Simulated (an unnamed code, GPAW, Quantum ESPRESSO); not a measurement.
# Bands by layer and vacuum level of monolayer VO2

How far below the vacuum do the levels of monolayer VO2 lie, and where along the normal do they sit?

Main program and level: unnamed code, Quantum ESPRESSO 7.5 and GPAW 26.7.0; DFT, PBEsol+U, plane-wave PAW, default files, scalar-relativistic, in the first sound run; inputs show where later runs differ.

### Step 1. The structure

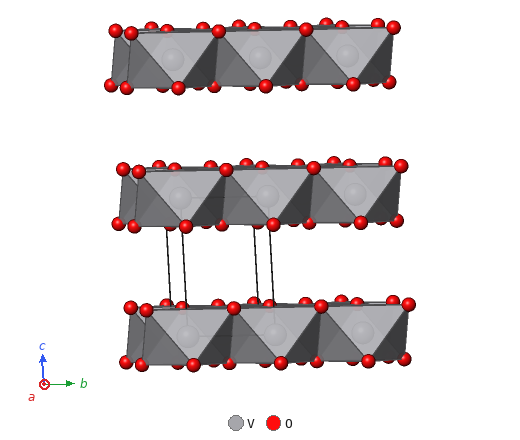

Start, viewed slightly off an axis; vanadium grey, oxygen red. 1×2×2 cells are drawn. This picture shows the conventional cell, with its axes. Some periodic images of atoms are drawn too.

### Step 2. The crystal that the slab is cut from

The crystal itself, as given and without relaxation, is the reference for what the surface changes.

input.yaml

```yaml
crystal:
  lattice:
    - [2.512075, -1.533597, 0.0]
    - [2.512075, 1.533597, 0.0]
    - [-1.552908, 0.0, 4.803229]
  atoms:
    - { symbol: V, position: [0.0, 0.0, 0.0], spin: 2.0 }
    - { symbol: O, position: [0.261671, 0.261671, 0.79892] }
    - { symbol: O, position: [0.738329, 0.738329, 0.20108] }
magnetization:
  spin_polarized: true
kpoints:
  mp_grid: { grid: [10, 10, 6] }
scf:
  occupations: { method: fermi_dirac, width: 0.02 }
  n_extra_bands: 4
hamiltonian:
  xc: pbesol
  pseudopotentials: { kind: paw }
  hubbard: [{ species: V, l: d, u_eff: 3.25 }]
output:
  forces: true
  stress: true
```

Run with:

```sh
$ dft run input.yaml --threads 4 --pin off --max-ram 12288MiB --backend cpu --events-out ev --progress --plain --runs-dir out
```

Numbers of over 12 decimals in the logs are rounded to 6 here.

What it wrote:

```text
Warning: the band count 17 (scf.n_extra_bands) hosts the net moment |M| = 2.0000 μB (N_el = 25) but caps the reachable moment at 2·n_bands − N_el = 9.0000 μB, below the 18 bands that the automatic rule leaves for it — a moment growing past the seed, or the majority channel's smearing tail, pins there with fewer empty majority states than that count leaves; raise or omit scf.n_extra_bands unless the cap is intended
V: projections on atomic orbitals take those of the free atom [Ne] 3s2 3p6 3d3 4s2, of charge +0.00 (hamiltonian.pseudopotentials.projection_atoms); the dataset's partial waves leave at most 5.8e-7 of an orbital's norm unspanned inside its sphere
O: projections on atomic orbitals take those of the free atom [He] 2s2 2p4, of charge +0.00 (hamiltonian.pseudopotentials.projection_atoms); the dataset's partial waves leave at most 1.9e-8 of an orbital's norm unspanned inside its sphere
scf.n_extra_bands = 4 over 13 filled bands (N_el = 25.0): the run solves 17 bands
Engine: dft, x86_64-unknown-linux-gnu
Pseudopotentials: kind: paw
Pseudopotential: V, paw, valence charge 13, recommended cutoff 420 eV (normal), V.paw
Pseudopotential: O, paw, valence charge 6, recommended cutoff 420 eV (normal), O.paw
Functional definition: PBEsol
  exchange = pbesol_x
  correlation = pbesol_c
Crystal: 3 atoms, lattice volume = 37.009 Å³
Basis set: ecut = 420 eV, 715 PW (Γ), exchange–correlation on 40×40×72 points (8 copies of the dense FFT grid, shifted against one another)
Bands: 17, of which v1, the nominal top of the filled ones, is band 13 counted from 1 (12 counted from 0)
Symmetry: 4 space group operations
Space group: C2/m (ITA 12), of the structure as read, at distance tolerance 3.3e-5 Å
Magnetic group: BNS 12.58 (UNI 65), of the structure as read, at distance tolerance 3.3e-5 Å
k-points: 172 of 600
Non-local potential: V, projectors of the file, l = 0: 3, l = 1: 2, l = 2: 3, l = 3: 1
Non-local potential: O, projectors of the file, l = 0: 2, l = 1: 2, l = 2: 1
PAW form: soft (Blöchl's): semilocal exchange-correlation on the pseudo side does not see the compensation charge
PAW frozen core: V, regenerated for the run's functional, and the local potential with it (the file was generated under x = pbe(κ = 0.804, μ = 0.219515), c = pbe(β = 0.066725))
PAW frozen core: O, regenerated for the run's functional, and the local potential with it (the file was generated under x = pbe(κ = 0.804, μ = 0.219515), c = pbe(β = 0.066725))
PAW one-centre angular grid: V, 590 points (default); XC on 64 Gauss nodes
PAW one-centre angular grid: O, 110 points (default); XC on 64 Gauss nodes
Initial density: superposition of atomic densities (chi_scale 0.1, normalization cell, long waves kept (reshape's long-wave potential 0.08 eV rms))
Starting moments: Σ|m| = 2 μB on 1 of 3 sites
Initial wavefunctions: pseudopotential atomic-orbital guess
Functional: x = pbesol(κ = 0.804, μ = 0.123457), c = pbesol(β = 0.046)
SCF iter   1: F=—  HF=-4005.324174 eV  |F-HF|=—  |Δ(HF+E_count)|=         —  Δρ=5.71e-2 (↑4.92e-2 ↓5.71e-2)  dr2=3.37e0  dr2_m=4.39e-1  M=1.000 μB ∫|m|=2.137 μB  β_m=0.30  ethr=3.10e-3  ⟨swp⟩=6.2  Hψ=27002  notcnv=0
preconditioner: auto → none  [metal: Δε(μ)=0.005 eV  Ē_g=9.253 eV  σ=0.020 eV  W_gap=0.06  n_scr=8 (ndim 8)  ℏωp=25.2 eV  f_vac=0.083  D(μ)=2.53/eV (n_scr^D=28)  sad-step TF]
SCF iter   2: F=—  HF=-4005.245640 eV  |F-HF|=—  |Δ(HF+E_count)|=   7.85e-2  Δρ=3.76e-2 (↑3.60e-2 ↓3.76e-2)  dr2=9.43e-1  dr2_m=3.20e-1  M=1.000 μB ∫|m|=1.855 μB  β_m=0.30  ethr=3.10e-3  ⟨swp⟩=2.0  Hψ=10066  notcnv=0  defer=172
SCF iter   3: F=—  HF=-4005.188253 eV  |F-HF|=—  |Δ(HF+E_count)|=   5.74e-2  Δρ=2.96e-2 (↑2.96e-2 ↓2.52e-2)  dr2=2.52e-1  dr2_m=1.91e-1  M=1.000 μB ∫|m|=1.816 μB  β_m=0.30  ethr=3.10e-3  ⟨swp⟩=2.0  Hψ=9347  notcnv=0  defer=172
SCF iter   4: F=—  HF=-4005.291647 eV  |F-HF|=—  |Δ(HF+E_count)|=   1.03e-1  Δρ=2.35e-2 (↑2.35e-2 ↓1.69e-2)  dr2=2.37e-2  dr2_m=1.25e-1  M=1.000 μB ∫|m|=1.741 μB  β_m=0.30  ethr=1.01e-3  ⟨swp⟩=2.3  Hψ=10378  notcnv=0  defer=172
SCF iter   5: F=—  HF=-4005.408623 eV  |F-HF|=—  |Δ(HF+E_count)|=   1.17e-1  Δρ=1.91e-2 (↑1.91e-2 ↓1.35e-2)  dr2=1.43e-2  dr2_m=8.72e-2  M=1.000 μB ∫|m|=1.671 μB  β_m=0.30  ethr=9.47e-5  ⟨swp⟩=2.6  Hψ=11147  notcnv=0  defer=172
SCF iter   6: F=—  HF=-4005.496002 eV  |F-HF|=—  |Δ(HF+E_count)|=   8.74e-2  Δρ=1.61e-2 (↑1.61e-2 ↓1.08e-2)  dr2=1.31e-2  dr2_m=5.91e-2  M=1.000 μB ∫|m|=1.612 μB  β_m=0.30  ethr=5.73e-5  ⟨swp⟩=2.5  Hψ=9123  notcnv=0  defer=172
SCF iter   7: F=—  HF=-4005.552729 eV  |F-HF|=—  |Δ(HF+E_count)|=   5.67e-2  Δρ=1.18e-2 (↑8.54e-3 ↓1.18e-2)  dr2=8.91e-3  dr2_m=3.39e-2  M=1.000 μB ∫|m|=1.582 μB  β_m=0.30  ethr=5.25e-5  ⟨swp⟩=2.9  Hψ=12250  notcnv=0  defer=172
SCF iter   8: F=—  HF=-4005.587727 eV  |F-HF|=—  |Δ(HF+E_count)|=   3.50e-2  Δρ=1.02e-2 (↑1.02e-2 ↓7.80e-3)  dr2=2.53e-3  dr2_m=2.72e-2  M=1.000 μB ∫|m|=1.524 μB  β_m=0.30  ethr=3.56e-5  ⟨swp⟩=2.8  Hψ=10802  notcnv=0  defer=172
Mixer restart at iter 8: flushing history
spin-set hold released at iteration 8 (site moments contracting): the magnetisation degrees of freedom join the quasi-Newton model from the next iteration; the mixer history was flushed
SCF iter   9: F=—  HF=-4005.611181 eV  |F-HF|=—  |Δ(HF+E_count)|=   2.35e-2  Δρ=7.48e-3 (↑7.48e-3 ↓7.27e-3)  dr2=4.07e-4  dr2_m=1.81e-2  M=1.000 μB ∫|m|=1.490 μB  β_m=0.65  ethr=1.01e-5  ⟨swp⟩=2.4  Hψ=10758  notcnv=0  defer=172
[...]
iter 16 did not close the SCF: its close was put off for a magnetic moment that had not settled (scf_convergence_deferred on its scf_iter line)
SCF iter  16: F=-4005.653955 eV  HF=-4005.653955 eV  |F-HF|=2.15e-8  |Δ(HF+E_count)|=   1.65e-7  Δρ=1.07e-5 (↑1.07e-5 ↓3.54e-6)  dr2=3.20e-8  dr2_m=1.17e-8  M=1.000 μB ∫|m|=1.248 μB  β_m=0.93  ethr=1.75e-10  ⟨swp⟩=4.0  Hψ=18191  notcnv=0
iter 17 did not close the SCF: its close was put off for a magnetic moment that had not settled (scf_convergence_deferred on its scf_iter line)
SCF iter  17: F=-4005.653955 eV  HF=-4005.653955 eV  |F-HF|=8.48e-9  |Δ(HF+E_count)|=   1.02e-7  Δρ=7.34e-6 (↑7.34e-6 ↓2.72e-6)  dr2=1.48e-8  dr2_m=5.36e-9  M=1.000 μB ∫|m|=1.248 μB  β_m=0.97  ethr=1.28e-10  ⟨swp⟩=2.0  Hψ=20284  notcnv=0
SCF iter  18: F=-4005.653955 eV  HF=-4005.653955 eV  |F-HF|=1.00e-9  |Δ(HF+E_count)|=   6.96e-8  Δρ=4.12e-6 (↑4.12e-6 ↓2.47e-6)  dr2=5.90e-9  dr2_m=2.01e-9  M=1.000 μB ∫|m|=1.248 μB  ethr=5.90e-11  ⟨swp⟩=2.0  Hψ=19263  notcnv=0
SCF 1 converged in 18 iterations: F = -4005.653955 eV  dr2 = 5.90e-9
  greatest PAW one-centre occupation: 1.000 electrons in one spin orbital (limit 2), on the V atom at site 0 (counted from 0), in its partial waves of l = 0
Symmetry: 2 space group operations
k-points: 304 of 600
Initial density: read from a saved state, or passed on in memory by an earlier SCF of this step, an earlier step, the calling program or the single point that the run made first
Starting moments: Σ|m| = 2 μB on 1 of 3 sites; this step starts from the density that it was given
Initial wavefunctions: those read from a saved state, or passed on in memory by an earlier step or the calling program
iter 1 solved again at ethr=2.34e-11 eV; its pass at ethr=4.00e-6 eV (dr2=5.86e-9 eV) is discarded
SCF iter   1: F=—  HF=-4005.653955 eV  |F-HF|=—  |Δ(HF+E_count)|=         —  Δρ=4.11e-6 (↑4.11e-6 ↓2.47e-6)  dr2=5.86e-9  dr2_m=2.01e-9  M=1.000 μB ∫|m|=1.248 μB  ethr=2.34e-11  ⟨swp⟩=1.0  Hψ=60328  notcnv=0
preconditioner: auto → none  [insulator: Δε(μ)=0.959 eV  Ē_g=9.712 eV  σ=0.020 eV  W_gap=1.00  n_scr=8 (ndim 8)  ℏωp=25.2 eV  f_vac=0.184  D(μ)=0.00/eV (n_scr^D=0)  ε∞_Penn≈7.7]
SCF iter   2: F=—  HF=-4005.653953 eV  |F-HF|=—  |Δ(HF+E_count)|=   2.55e-6  Δρ=1.38e-4 (↑1.38e-4 ↓5.25e-5)  dr2=5.22e-6  dr2_m=8.78e-7  M=1.000 μB ∫|m|=1.249 μB  ethr=4.00e-6  ⟨swp⟩=1.0  Hψ=44733  notcnv=0
SCF iter   3: F=—  HF=-4005.653954 eV  |F-HF|=—  |Δ(HF+E_count)|=   1.63e-6  Δρ=2.02e-5 (↑2.02e-5 ↓7.16e-6)  dr2=7.65e-8  dr2_m=3.69e-8  M=1.000 μB ∫|m|=1.248 μB  ethr=4.00e-10  ⟨swp⟩=1.7  Hψ=25182  notcnv=0
SCF iter   4: F=-4005.653955 eV  HF=-4005.653955 eV  |F-HF|=4.72e-9  |Δ(HF+E_count)|=   9.47e-7  Δρ=2.81e-6 (↑2.81e-6 ↓1.18e-6)  dr2=5.67e-9  dr2_m=4.05e-10  M=1.000 μB ∫|m|=1.248 μB  ethr=4.00e-10  ⟨swp⟩=1.0  Hψ=23104  notcnv=0
an SCF along what the orbitals of the run's state read of its open shells (or to have them read: on a GPU, or by another smearing), with 2 of the crystal's symmetry operations given up (304 k-points in place of 172), reached no lower state that the run goes on to. This is no proof of a minimum
SCF converged after 18 iterations
Magnetization: 1.0000 μB (13.0000 up, 12.0000 down)
Absolute magnetization: 1.2482 μB (∫|ρ↑−ρ↓|, with the PAW one-centre terms)
Spin contamination: 0.0163 ħ² per cell (⟨S²⟩ above its minimum at these occupations)
Per-site moments (μB) at R_I (Å): [(0.850014, 0.780459), (-0.055924, 0.780459), (-0.055924, 0.780459)]
Free energy (F): -4005.653955 eV
Harris-Foulkes:  -4005.653955 eV  (|F-HF|=1.00e-9)
Internal energy: -4005.653955 eV  (E = F + TS)
E sigma→0 (E₀):  -4005.653955 eV
Fermi energy:    6.869990 eV
--- Per-component energies (eV) ---
  E_band       = -309.829202
  E_kinetic    = 679.819815
  E_local      = -2523.588833  (includes V_loc(G=0)·N_el)
  E_nonlocal   = 47.513234
  E_hartree    = 1048.913220
  E_xc         = -273.688755
  E_vxc        = -349.766609  (∫ρ·V_xc dr)
  E_hubbard    = 2.583092  (on-site DFT+U / exact-exchange correction)
  E_vhub       = 0.044213  (the Hubbard potential's part of the band-sum identity)
  E_paw        = -1386.837230  (= ΣΔE_a)
  E_vpaw       = -261.681279  (= ΣTr[D̂ρ^β])
  E_aug_tail   = 0.005066  (compensation charges beyond the density's cutoff)
  E_ewald      = -1600.593819
  E_core_change = 0.220255  (= ΣΔE_core)
  E_smearing   = -0.000000  (= −TS)
  E_closure    = -0.000000  (closes the sum)
  Σ components = -4005.653955   (vs F -4005.653955, Δ=0.00e0)
--- Forces (eV/Å), atoms counted from 1 ---
  atom   1  V      0.00000000     0.00000000     0.00000000
  atom   2  O     -0.10600772     0.00000000     0.78197108
  atom   3  O      0.10600772     0.00000000    -0.78197108
  max |Σ_I F_I| component: 1.11e-16 eV/Å
--- Stress (GPa, compression-positive) ---
      -12.267868       0.000000       0.980439
        0.000000      -9.451579       0.000000
        0.980555       0.000000      -6.498612
  P = ⅓ Tr σ = -9.4060 GPa (-94.060 kbar)
Occupation matrices written to <dir>
```

Elapsed: 17 s, on 4 threads of AMD EPYC 9R14 (Zen 4), shared host; peak memory 1.3 GiB.

The column dr2 measures how far the density is from self-consistency, as an energy; F and HF (Harris–Foulkes) agree once it is small.

Numbers from this step:

| Item | Value |
| --- | --- |
| free energy | -4005.6540 eV |
| Fermi energy | 6.870 eV |
| gap by band count | 0.9590 eV |
| magnetization | 1.0000 μB |
| absolute magnetization | 1.248 μB |
| site moments | 0.8500, -0.05592, -0.05592 μB |
| symmetry operations | 4 |
| pressure | -9.406 GPa |

This run is spin-polarised, with a net moment of 1.00 μB a cell.

[end of part 1 of 7]

[Logs are printed without paths, hosts, clocks, repeated set-up lines and the standing remarks that a program may print on its own settings, such as how far it seeks lower states.]

[Hosts, paths, dates, database ids (printed as entryN), source tags and the programs' standing remarks are cut or masked in the printed files.]

[Maps of the electrostatic potential energy from the unnamed code leave out the sawtooth potential of an applied field or a dipole correction, so their vacuum need not be flat; work functions include it.]
